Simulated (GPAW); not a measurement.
# Local fields in the response of BP

BP in the cubic space group F4̄3m, a = 4.538 Å. The run used LDA in GPAW, with local fields in the random-phase approximation (RPA), on a mesh of 13 × 13 × 13 k-points, with Lorentzian lines of 0.30 eV full width, widened afterwards by a Gaussian of 0.44 eV to dampen the ripples of the k-mesh.

The dashed curve comes from the same bands and matrix elements, but takes the inner field as uniform.

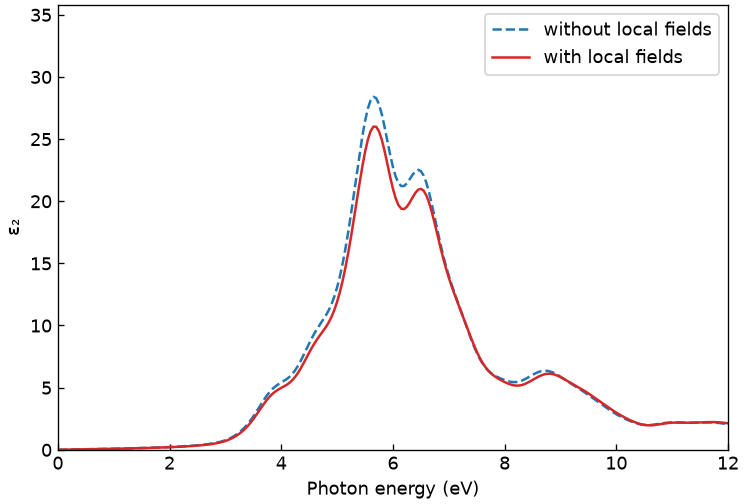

Local fields take the electrons' dielectric constant ε∞ from 9.57 to 9.08, a change of −5.1 %. Over the range shown they shrink the area under ε₂ by 6 %. The tallest peak of ε₂ stays near 5.7 eV while its height goes from 28.4 to 26.0.

Weak waves in the curves can still stem from the k-mesh. The attraction between electron and hole is left out; it would move strength to lower energies. The smallest gap of all, 1.20 eV on the mesh, is indirect; the weak absorption that sets in there needs phonons and is missing here. LDA as a rule gives too small gaps, so direct absorption probably starts at a higher energy in the real crystal.

Unless a measurement is named, the values are calculated.

Measured cost of this study's runs, whether or not they are used above (GPAW, LDA, BP, 2 atoms, cutoff 500 eV), all on 1 thread of Arm Neoverse V2, shared host:

| run | k-mesh | local-field cutoff | wall time |
| --- | --- | --- | --- |
| SCF | 8×8×8 | – | 3.5 s |
| states at fixed density | 13×13×13 | – | 18 s |
| dielectric function | 13×13×13 | 50 eV | 3.2 s |

Each time is that of one step. Some steps read the files of earlier runs, which need not all be listed here.
